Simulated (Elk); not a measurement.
## Dielectric function and optical constants of NaH

Aim: the dielectric function of NaH, and the optical constants that follow from it.

Program: Elk 11.2.3 (patched build). Level of theory: DFT, PBE, all-electron APW+lo, Dirac cores, scalar-relativistic bands, independent-particle optical response without local fields. Results are calculated unless marked as measured.

**1. The starting structure**

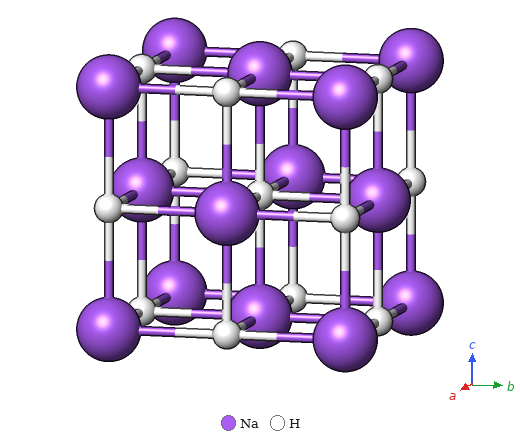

Start, viewed slightly off an axis; sodium purple, hydrogen white. This picture shows the conventional cell, with its axes. Some periodic images of atoms are drawn too.

As a file:

```cif
data_structure
_symmetry_space_group_name_H-M 'Fm-3m'
_symmetry_Int_Tables_number 225
_cell_length_a 4.8800
_cell_length_b 4.8800
_cell_length_c 4.8800
_cell_angle_alpha 90.000
_cell_angle_beta 90.000
_cell_angle_gamma 90.000
_cell_volume 116.21
loop_
_atom_site_label
_atom_site_type_symbol
_atom_site_symmetry_multiplicity
_atom_site_Wyckoff_symbol
_atom_site_fract_x
_atom_site_fract_y
_atom_site_fract_z
_atom_site_occupancy
Na1 Na 4 a 0.00000 0.00000 0.00000 1
H1 H 4 b 0.50000 0.00000 0.00000 1
```

**2. Ground state**

First the ground state: is it a metal or has it a gap?

This step: DFT, PBE, all-electron APW+lo, Dirac cores, scalar-relativistic bands, ground state (Elk 11.2.3 (patched build)).

Input file elk.in:

```
tasks
  0
  120

xctype
  20

nempty
  14

lorbcnd
  .true.

rgkmax
  7.0

swidth
  0.0018375

maxscl
  100

epsengy
  1e-05

sppath
  './'

avec
  0.000000000000 4.610931744087 4.610931744087
  4.610931744087 0.000000000000 4.610931744087
  4.610931744087 4.610931744087 0.000000000000

atoms
  2
  'Na.in'
  1
  0.000000000000 0.000000000000 0.000000000000   0.000 0.000 0.000
  'H.in'
  1
  0.500000000000 0.500000000000 0.500000000000   0.000 0.000 0.000

ngridk
  12 12 12
```

The run is started by

```sh
> OMP_NUM_THREADS=4 elk
```

Numbers of over 12 decimals in the logs are rounded to 6 here.

Log:

```text
┌─────────────────────────┐
│ Elk code version 11.2.3 │
└─────────────────────────┘

All units are atomic (Hartree, Bohr, etc.)

┌─────────────────────────────────────────────────┐
│ Ground-state run starting from atomic densities │
└─────────────────────────────────────────────────┘

Lattice vectors :
   0.000000000       4.610931744       4.610931744
   4.610931744       0.000000000       4.610931744
   4.610931744       4.610931744       0.000000000

Reciprocal lattice vectors :
 -0.6813357534      0.6813357534      0.6813357534
  0.6813357534     -0.6813357534      0.6813357534
  0.6813357534      0.6813357534     -0.6813357534

Unit cell volume      :    196.0631951
Brillouin zone volume :    1.265154397

Muffin-tin inner radius fraction :   0.1000000000E-01

Nuclei treated as point charges

Species : 1 (Na)
 parameters loaded from : Na.in
 name : sodium
 nuclear charge    :   -11.00000000
 electronic charge :    11.00000000
 atomic mass :    41907.78703
 muffin-tin radius :    2.200000000
 number of radial points in muffin-tin :    793
 inner part over the whole radius :   0.9883648912E-02
 number on inner part of muffin-tin    :    551
 approximate nuclear radius :   0.5574345702E-04
 number of mesh points to nuclear radius :    238
 atomic positions (lattice), magnetic fields (Cartesian) :
  1 :   0.00000000  0.00000000  0.00000000    0.00000000  0.00000000  0.00000000

Species : 2 (H)
 parameters loaded from : H.in
 name : hydrogen
 nuclear charge    :   -1.000000000
 electronic charge :    1.000000000
 atomic mass :    1837.362221
 muffin-tin radius :    1.400000000
 number of radial points in muffin-tin :    393
 inner part over the whole radius :   0.9705542320E-02
 number on inner part of muffin-tin    :    258
 approximate nuclear radius :   0.2766748019E-04
 number of mesh points to nuclear radius :     78
 atomic positions (lattice), magnetic fields (Cartesian) :
  1 :   0.50000000  0.50000000  0.50000000    0.00000000  0.00000000  0.00000000

Total number of atoms per unit cell :    2
Total muffin-tin volume :    56.09627842
 ratio of muffin-tin to unit cell volume :   0.2861132523

Spin treatment :
 spin-unpolarised

Number of Bravais lattice symmetries :   48
Number of crystal symmetries         :   48
Crystal has inversion symmetry
Real symmetric eigensolver will be used

k-point grid :     12    12    12
k-point offset :    0.000000000       0.000000000       0.000000000
k-point set is reduced with full crystal symmetry group
Total number of k-points :       72

Muffin-tin radius times maximum |G+k| :    7.000000000
 using average radius
Maximum |G+k| for APW functions       :    3.888888889
Maximum (1/2)|G+k|²                   :    7.561728395
Maximum |G| for potential and density :    12.00000000
Constant for pseudocharge density :    7
 order of it for each species :   14  14
 order of it for pair densities of each species (exact exchange by exxq0 0: 14) :   14   4
Radial integration step length :    1

G-vector grid sizes :     25    25    25
Number of G-vectors :     5769

Maximum angular momentum used for
 APW functions            :    8
 outer part of muffin-tin :    6
 inner part of muffin-tin :    2

Total nuclear charge    :   -12.00000000
Total core charge       :    2.000000000
Total valence charge    :    10.00000000
Total excess charge     :    0.000000000
Total electronic charge :    12.00000000

Effective Wigner radius, rₛ :    1.574135356

Number of empty states         :     28
Total number of valence states :     34
Total number of core states    :      2

Conduction state local-orbitals added automatically
Third-order local-orbitals added for an l without core states : F
Total number of local-orbitals :    110

Exchange-correlation functional :     20     0     0
 Perdew-Burke-Ernzerhof, Phys. Rev. Lett. 77, 3865 (1996)
 gradient requirement :    1
 generalised gradient approximation (GGA)

Smearing type :    3
 Fermi-Dirac
Smearing width :   0.1837500000E-02
Effective electronic temperature (K) :    580.2366081

Mixing type :    3
 Broyden mixing, J. Phys. A: Math. Gen. 17, L317 (1984)

Kohn-Sham potential initialised from atomic data

┌──────────────────────────────┐
│ Self-consistent loop started │
└──────────────────────────────┘

┌─────────────────┐
│ Loop number : 1 │
└─────────────────┘

Energies :
 Fermi                       :    -0.87059242170687E-01
 sum of occupied eigenvalues :     -84.767764669490
 electron kinetic            :      163.04579685325
 core electron kinetic       :      112.86214896724
 Coulomb                     :     -311.38971336793
 Coulomb potential           :     -228.88277205497
 nuclear-nuclear             :     -31.627399639043
 electron-nuclear            :     -331.33641754073
 Hartree                     :      51.574103811843
 Madelung                    :     -196.94832734044
 xc potential                :     -18.930789467770
 exchange                    :     -14.346228182361
 correlation                 :    -0.411772
 electron entropic           :    -0.41578450674988E-11
 total energy                :     -163.10191677116

Density of states at Fermi energy :   0.5442549069E-07
 (states/Hartree/unit cell)

Estimated indirect band gap :   0.1780541218
 from k-point 72 to k-point 7
Estimated direct band gap   :   0.2023010734
 at k-point 7

Charges :
 core                        :    2.000000000
 valence                     :    10.00000000
 interstitial                :    1.139753100
 muffin-tins (core leakage)
  species : 1 (Na)
   atom 1                    :    10.01669505     ( -0.9715866200E-07)
  species : 2 (H)
   atom 1                    :   0.8435518533     (   0.000000000    )
 total in muffin-tins        :    10.86024690
 total calculated charge     :    12.00000275
 total charge                :    12.00000000
 error                       :   0.2754566729E-05

┌─────────────────┐
│ Loop number : 2 │
└─────────────────┘

Energies :
 Fermi                       :    -0.86061893883448E-01
 sum of occupied eigenvalues :     -84.767887350935
 electron kinetic            :      163.04461401917
 core electron kinetic       :      112.85710171241
 Coulomb                     :     -311.39091526635
 Coulomb potential           :     -228.88116569054
 nuclear-nuclear             :     -31.627399639043
 electron-nuclear            :     -331.34036294622
 Hartree                     :      51.576847318911
 Madelung                    :     -196.95033242108
 xc potential                :     -18.931335679562
 exchange                    :     -14.345990692764
 correlation                 :    -0.411816
 electron entropic           :    -0.41570951781437E-11
 total energy                :     -163.10410776269

Density of states at Fermi energy :   0.5442629679E-07
 (states/Hartree/unit cell)

Estimated indirect band gap :   0.1774745503
 from k-point 72 to k-point 7
Estimated direct band gap   :   0.2018063729
 at k-point 7

Charges :
 core                        :    2.000000000
 valence                     :    10.00000000
 interstitial                :    1.140762071
 muffin-tins (core leakage)
  species : 1 (Na)
   atom 1                    :    10.01708624     ( -0.9715866023E-07)
  species : 2 (H)
   atom 1                    :   0.8421516851     (   0.000000000    )
 total in muffin-tins        :    10.85923793
 total calculated charge     :    12.00000274
 total charge                :    12.00000000
 error                       :   0.2743159259E-05

RMS change in Kohn-Sham potential (target) :    156.3031171     (  0.1000000000E-05)
Absolute change in total energy (target)   :   0.2190991529E-02 (  0.1000000000E-04)

[... 14 loops left out ...]

┌──────────────────┐
│ Loop number : 17 │
└──────────────────┘

Energies :
 Fermi                       :    -0.35310588903056E-02
 sum of occupied eigenvalues :     -84.634833354955
 electron kinetic            :      163.07733658926
 core electron kinetic       :      112.82154885409
 Coulomb                     :     -311.37336698811
 Coulomb potential           :     -228.71684187189
 nuclear-nuclear             :     -31.627399639043
 electron-nuclear            :     -331.46365624975
 Hartree                     :      51.717688900685
 Madelung                    :     -197.01494605217
 xc potential                :     -18.995328072325
 exchange                    :     -14.320913891321
 correlation                 :    -0.415256
 electron entropic           :    -0.40918114201029E-11
 total energy                :     -163.03220066495

Density of states at Fermi energy :   0.5442568993E-07
 (states/Hartree/unit cell)

Estimated indirect band gap :   0.1363635542
 from k-point 72 to k-point 7
Estimated direct band gap   :   0.1673840472
 at k-point 7

Charges :
 core                        :    2.000000000
 valence                     :    10.00000000
 interstitial                :    1.213648657
 muffin-tins (core leakage)
  species : 1 (Na)
   atom 1                    :    10.04720257     ( -0.9715865446E-07)
  species : 2 (H)
   atom 1                    :   0.7391487772     (   0.000000000    )
 total in muffin-tins        :    10.78635134
 total calculated charge     :    12.00000180
 total charge                :    12.00000000
 error                       :   0.1803514618E-05

RMS change in Kohn-Sham potential (target) :   0.9775767989E-06 (  0.1000000000E-05)
Absolute change in total energy (target)   :   0.4376306606E-07 (  0.1000000000E-04)

Convergence targets achieved

┌──────────────────┐
│ Loop number : 18 │
└──────────────────┘

Energies :
 Fermi                       :    -0.35310587821554E-02
 sum of occupied eigenvalues :     -84.634833353896
 electron kinetic            :      163.07733659008
 core electron kinetic       :      112.82154885448
 Coulomb                     :     -311.37336698803
 Coulomb potential           :     -228.71684187245
 nuclear-nuclear             :     -31.627399639043
 electron-nuclear            :     -331.46365624889
 Hartree                     :      51.717688899909
 Madelung                    :     -197.01494605180
 xc potential                :     -18.995328071525
 exchange                    :     -14.320913891102
 correlation                 :    -0.415256
 electron entropic           :    -0.40918114201029E-11
 total energy                :     -163.03220066384

Density of states at Fermi energy :   0.5442569004E-07
 (states/Hartree/unit cell)

Estimated indirect band gap :   0.1363635538
 from k-point 72 to k-point 7
Estimated direct band gap   :   0.1673840469
 at k-point 7

Charges :
 core                        :    2.000000000
 valence                     :    10.00000000
 interstitial                :    1.213648657
 muffin-tins (core leakage)
  species : 1 (Na)
   atom 1                    :    10.04720257     ( -0.9715865623E-07)
  species : 2 (H)
   atom 1                    :   0.7391487770     (   0.000000000    )
 total in muffin-tins        :    10.78635134
 total calculated charge     :    12.00000180
 total charge                :    12.00000000
 error                       :   0.1803514612E-05

┌──────────────────────────────┐
│ Self-consistent loop stopped │
└──────────────────────────────┘

Wrote STATE.OUT
```

Wall time 9.9 s (4 threads of Arm Neoverse V2, shared host); peak memory 0.09 GiB.

Numbers from this step:

```
total energy           : -163.0 Ha
Fermi energy           : -0.09609 eV
DOS at the Fermi level : 2.00e-9 states/eV/cell
gap on the k-mesh      : 3.711 eV
direct gap on the mesh : 4.555 eV
```

There is a gap, 3.71 eV on this mesh (points off the mesh can give less), so no carriers' term is needed.

**3. Independent particles**

The spectrum is a sum over vertical transitions between filled and empty bands at the fixed density, so many empty bands are needed.

This step: DFT, PBE, all-electron APW+lo, Dirac cores, scalar-relativistic bands, independent-particle optical response without local fields (Elk 11.2.3 (patched build)).

Changes to elk.in since step 2:

```diff
@@ -1,4 +1,6 @@
 tasks
-  0
-  120
+  121
+
+optcomp
+  1 1
 
@@ -17,9 +19,7 @@
 swidth
-  0.0018375
+  0.0073499
 
-maxscl
-  100
-
-epsengy
-  1e-05
+wplot
+  400 100 0
+  0.0 0.80849
```

The run is started by

```sh
> OMP_NUM_THREADS=4 elk
```

Log:

```text
┌─────────────────────────────────┐
│ Elk code version 11.2.3 started │
└─────────────────────────────────┘

Info(readinput): the functional depends on the density's gradient
 muffin-tin radial points multiplied by    2.00000
 (not where nrmtscf is given)

┌────────────────────┐
│ Current task : 121 │
└────────────────────┘

Info(dielectric):
 dielectric tensor written to EPSILON_ij.OUT
 optical conductivity written to SIGMA_ij.OUT
 for components
  i = 1, j = 1

┌──────────────────┐
│ Elk code stopped │
└──────────────────┘
```

Run time: 1.5 s. Hardware: 4 threads; peak memory 0.03 GiB; 5.7 s of CPU time.

Read-outs, printed or worked out from the files:

- electronic dielectric constant ε∞, mean over x, y and z (by symmetry where fewer were run): 3.149
- main peak of Im epsilon, first axis: 5.424 eV
- centre of weight of the strongest loss peak in the window: 10.76 eV

The Im ε, E ∥ x has structure finer than the step of the table below, so its rows give means over 2 eV, whole bins alone (the curve runs from 0 to 21.9 eV). Peaks (eV: height): 5.4: 8.96.

Values under the direct gap are tails of Lorentzian lines. The Im ε, E ∥ x by photon energy; means over each step:

| photon energy (eV) | Im ε, E ∥ x |
| --- | --- |
| 2 | 0.0766 |
| 4 | 1.62 |
| 6 | 5.31 |
| 8 | 1.33 |
| 10 | 0.635 |
| 12 | 0.356 |
| 14 | 0.218 |
| 16 | 0.118 |
| 18 | 0.0722 |
| 20 | 0.0772 |

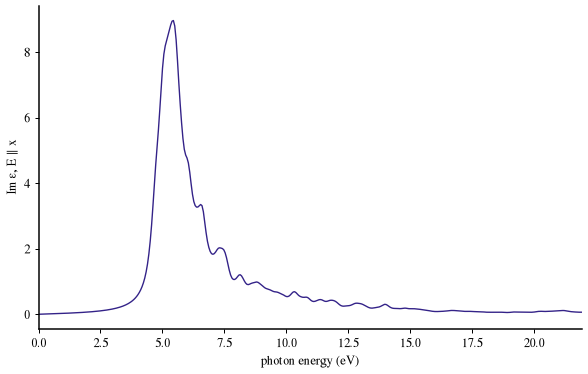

Im ε, E ∥ x against photon energy.

The Re ε, E ∥ x by photon energy:

| photon energy (eV) | Re ε, E ∥ x |
| --- | --- |
| 0 | 3.15 |
| 1 | 3.21 |
| 2 | 3.44 |
| 3 | 3.97 |
| 4 | 5.45 |
| 5 | 6.49 |
| 6 | -1.27 |
| 7 | -0.889 |
| 8 | -0.353 |
| 9 | -0.151 |
| 10 | 0.138 |
| 11 | 0.197 |
| 12 | 0.296 |
| 13 | 0.446 |
| 14 | 0.545 |
| 15 | 0.599 |
| 16 | 0.660 |
| 17 | 0.717 |
| 18 | 0.763 |
| 19 | 0.832 |
| 20 | 0.878 |
| 21 | 0.878 |

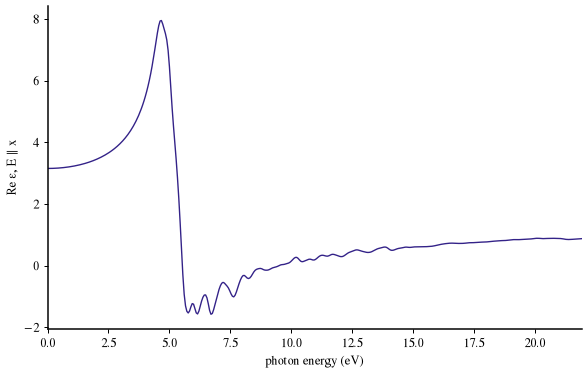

Re ε, E ∥ x against photon energy.

The loss function −Im 1/ε at q → 0, E ∥ x has structure finer than the step of the table below, so its rows give means over 1 eV, whole bins alone (the curve runs from 0 to 21.9 eV). Peaks (eV: height): 10.0: 1.73, 11.0: 1.94, 12.1: 1.71, 13.1: 1.10, 14.1: 0.842.

Values under the direct gap are tails of Lorentzian lines. The loss function −Im 1/ε at q → 0, E ∥ x by energy loss; means over each step:

| energy loss (eV) | loss function −Im 1/ε at q → 0, E ∥ x |
| --- | --- |
| 1 | 0.00266 |
| 2 | 0.00583 |
| 3 | 0.0104 |
| 4 | 0.0209 |
| 5 | 0.0763 |
| 6 | 0.199 |
| 7 | 0.386 |
| 8 | 0.724 |
| 9 | 1.16 |
| 10 | 1.52 |
| 11 | 1.66 |
| 12 | 1.40 |
| 13 | 0.927 |
| 14 | 0.640 |
| 15 | 0.440 |
| 16 | 0.228 |
| 17 | 0.188 |
| 18 | 0.118 |
| 19 | 0.0903 |
| 20 | 0.0971 |
| 21 | 0.130 |

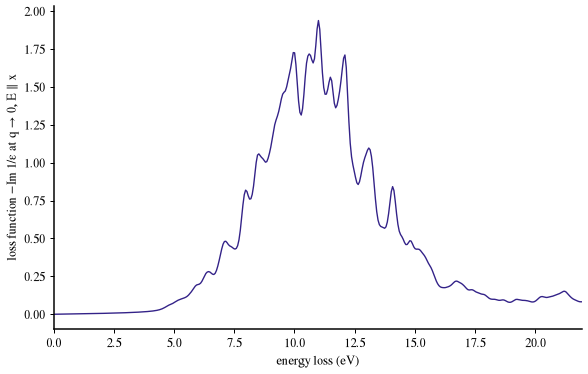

Loss function −Im 1/ε at q → 0, E ∥ x against energy loss.

The reflectivity at normal incidence, E ∥ x has structure finer than the step of the table below, so its rows give means over 1 eV, whole bins alone (the curve runs from 0 to 21.9 eV). Peaks (eV: height): 5.7: 40.9, 6.8: 40.6, 7.7: 38.6.

The reflectivity at normal incidence, E ∥ x by photon energy; means over each step:

| photon energy (eV) | reflectivity at normal incidence, E ∥ x (%) |
| --- | --- |
| 1 | 8.09 |
| 2 | 9.02 |
| 3 | 11.1 |
| 4 | 16.7 |
| 5 | 30.6 |
| 6 | 37.9 |
| 7 | 33.5 |
| 8 | 30.1 |
| 9 | 20.4 |
| 10 | 14.2 |
| 11 | 10.6 |
| 12 | 7.10 |
| 13 | 4.14 |
| 14 | 2.69 |
| 15 | 1.90 |
| 16 | 1.17 |
| 17 | 0.722 |
| 18 | 0.474 |
| 19 | 0.259 |
| 20 | 0.167 |
| 21 | 0.196 |

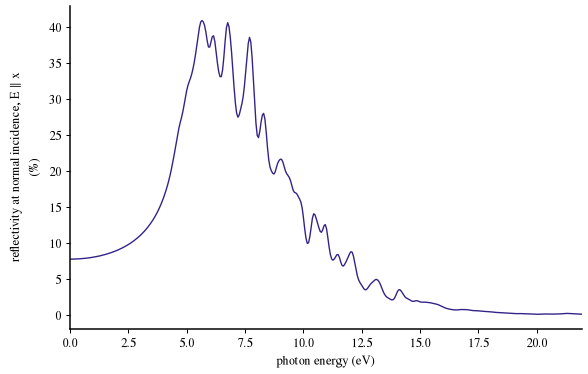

Reflectivity at normal incidence, E ∥ x against photon energy.

Refractive index n and extinction k against photon energy:

| photon energy (eV) | n | k |
| --- | --- | --- |
| 0 | 1.77 | 0 |
| 2 | 1.86 | 0.0184 |
| 4 | 2.34 | 0.125 |
| 6 | 1.35 | 1.76 |
| 8 | 0.638 | 0.872 |
| 10 | 0.591 | 0.460 |
| 12 | 0.626 | 0.310 |
| 14 | 0.764 | 0.197 |
| 16 | 0.814 | 0.0517 |
| 18 | 0.875 | 0.0392 |
| 20 | 0.938 | 0.0356 |

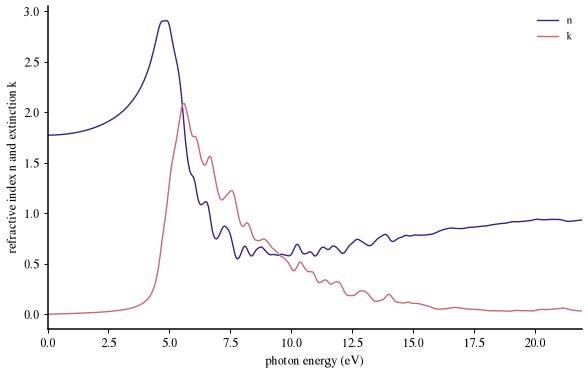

Refractive index n and extinction k, plotted against photon energy.

Optical constants at common wavelengths, from n + ik = √ε:

| wavelength (nm) | n | k | R (%) | 1/α |
| --- | --- | --- | --- | --- |
| 1550 | 1.79 | 0.006 | 8.0 | 21 µm |
| 633 | 1.85 | 0.018 | 8.9 | 2.8 µm |
| 532 | 1.89 | 0.024 | 9.5 | 1.8 µm |
| 450 | 1.95 | 0.033 | 10.4 | 1.1 µm |
| 365 | 2.09 | 0.059 | 12.5 | 492 nm |
| 308 | 2.35 | 0.130 | 16.4 | 188 nm |
| 193 | 1.10 | 1.481 | 33.3 | 10 nm |

Below the direct gap, k and the depth come from the tails of the Lorentzian lines, not from transitions.

Rows near the edge hang on the gap, which this functional as a rule makes too small, and phonon-assisted absorption is left out.

**4. Summary of results**

```yaml
electronic_dielectric_constant_eps_infinity_mean_over_x_y_and_z_by_symmetry_where_fewer_were_run_independent_particles: 3.15
main_peak_of_im_epsilon_first_axis: 5.42 eV
centre_of_weight_of_the_strongest_loss_peak_in_the_window_first_axis: 10.8 eV
```

At this level (PBE, independent particles) NaH has ε∞ = 3.15 and n = 1.79 at 1550 nm, and Im ε peaks at 5.4 eV. On the mesh the gap is 3.71 eV and the least direct gap 4.55 eV, so on this mesh the band edges lie at different points. Excitons and phonon-assisted transitions are missing, and so are local fields; PBE gaps are as a rule too small, which pulls the onset down and ε∞ up. The sum runs over mesh points, so small or evenly spaced maxima can still be ripples of the mesh.

[Machine, clock and banner lines and Python warnings are left out of the logs.]

[Logs are printed without paths, hosts, clocks, repeated set-up lines and the standing remarks that a program may print on its own settings, such as how far it seeks lower states.]

[Hosts, paths, dates, database ids (printed as entryN), source tags and the programs' standing remarks are cut or masked in the printed files.]
